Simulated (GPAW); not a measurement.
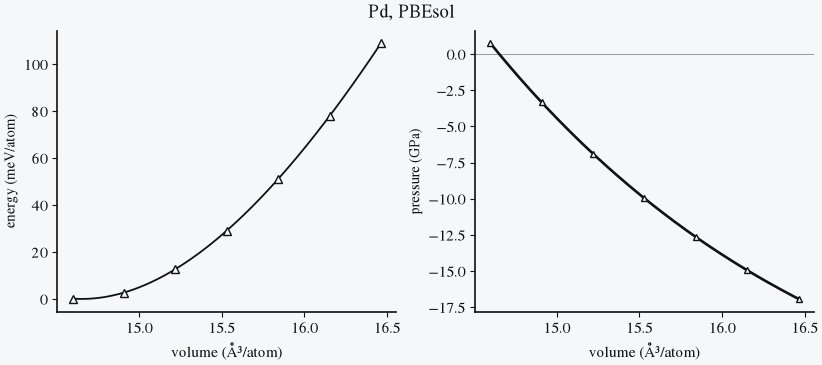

Method: PAW DFT in plane waves, on a grid or in atomic orbitals, no spin polarisation; energies at scaled volumes of the given cell, shape and fractions fixed, counted from the fit's minimum, third-order Birch-Murnaghan fit (GPAW 26.7.0). Level: PBEsol.

```
         setting                                                value
          k mesh                                              11×11×6
     occupations                                          Fermi–Dirac
  smearing width                                              0.05 eV
      potentials  PAW data sets made by gpaw setup for the functional
     wave cutoff                                               600 eV
program settings                                             basis pw
```

Cell as given: a = 2.784 Å, b = 2.784 Å, c = 4.629 Å, α = 90.00°, β = 90.00°, γ = 120.00°; 2 atoms.

Figure. Energy and pressure against volume for Pd, space group P6_3/mmc (No. 194).

A third-order Birch–Murnaghan fit gives V0 = 14.65 Å³/atom, B0 = 201 GPa and B′ = 5.6. The energy rises from 0 meV/atom at volume 14.60 Å³/atom to 109 meV/atom at 16.46 Å³/atom. The pressure falls from 0.74 GPa at volume 14.60 Å³/atom to −16.93 GPa at 16.46 Å³/atom, and changes sign near 14.66 Å³/atom.

Limits of the calculation: the fit and the printed pressures don't fully agree, or the minimum lies near the end of the range; shape and atomic fractions are frozen while scaling, which makes layered, chain and framework solids too stiff.

The PBEsol equation of state behind this (2 atoms in its input) took 3.7 min (wall time) on one thread of Arm Neoverse V2. The host was shared with other jobs.
